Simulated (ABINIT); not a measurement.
Two runs on Be2C (Fm-3m).

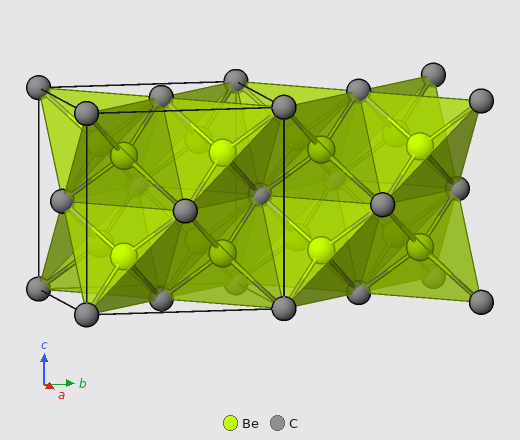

The structure (beryllium green, carbon grey). 1×2×1 conventional cells are drawn. Some periodic images of atoms are drawn too.

The database entry behind the starting cell differs from later determinations by our own check (0.1 to 0.3 % short, probably kX units), so it need not match the best structure at ambient conditions.

It takes space group Fm-3m (No. 225, cubic). Conventional cell: a = 4.330 Å, b = 4.330 Å, c = 4.330 Å, α = 90.00°, β = 90.00°, γ = 90.00°. Nearest to Be lie 4 C at 1.87 Å. Nearest to C lie 8 Be at 1.87 Å. Farther neighbours are not listed.

```
Be C
1.0
     0.00000    2.16500    2.16500
     2.16500    0.00000    2.16500
     2.16500    2.16500    0.00000
Be C
2 1
Cartesian
  1.0825 1.0825 1.0825
  3.2475 3.2475 3.2475
  0.0000 0.0000 0.0000
```

The cell and positions come from the Crystallography Open Database and are kept as given unless a step says otherwise.

The first (ABINIT, G0W0 on PBE, norm-conserving files, 4×4×4 mesh, 30 bands, screening to 130.6 eV, Godby-Needs plasmon pole) moved the gap on the mesh from 1.17 eV to 1.64 eV.

Q: What gap does the second give (ABINIT, evGW on PBE, norm-conserving files, 4×4×4 mesh, 30 bands, screening to 130.6 eV, Godby-Needs plasmon pole, carried to self-consistency)?

1.88 eV, that is +0.24 eV from the first. Updating W too weakens the screening and widens the gap further.

The 4×4×4 mesh is coarse for this cell, which bears on the long-range parts of exchange and screening.

In the updated screening the q = 0 part is built from Kohn-Sham bands under a rigid shift, the other q from the quasiparticle levels.

Wall times in the study that this comes from, which may hold more runs than are used here (ABINIT, PBE, Be2C, 3 atoms, cutoff 38 Ha), all on 4 MPI ranks of Arm Neoverse N1, shared host:

| run | k-mesh | bands | screening cutoff | frequencies | runs | wall time |
| --- | --- | --- | --- | --- | --- | --- |
| SCF | 8×8×8 | – | – | – | 1 | 9.3 s |
| states at fixed density | 4×4×4 | 34 | – | – | 1 | 4.8 s |
| screening | 4×4×4 | 30 | 4.8 Ha | plasmon pole | 1 | 5.1 s |
| G0W0 self-energy | 4×4×4 | 30 | 4.8 Ha | plasmon pole | 1 | 3.3 s |
| screening, one cycle | 4×4×4 | 30 | 4.8 Ha | plasmon pole | 6 | 2.7 to 4.8 s each |
| evGW self-energy, one cycle | 4×4×4 | 30 | 4.8 Ha | plasmon pole | 3 | 13 s each |

Each time is that of one step. Some steps read the files of earlier runs, which need not all be listed here.

[Paths, hosts, dates, memory and timing lines, banners, echoed tables and standing remarks are left out of the program output.]

[Logs are printed without paths, hosts, clocks, repeated set-up lines and the standing remarks that a program may print on its own settings, such as how far it seeks lower states.]

[Runs of the session that timed out or met a known fault of the program may be left out.]

[Hosts, paths, dates, database ids (printed as entryN), source tags and the programs' standing remarks are cut or masked in the printed files.]

[G0W0 gaps are taken among the corrected bands and points alone; a level outside them can change the order at an edge.]

[Where the unnamed code stands beside ABINIT at settings called matched, ABINIT's density can come from a denser mesh and the files from another edition; pairs whose starting gaps differed by over 0.03 eV were left out, so agreement reads better than it is.]
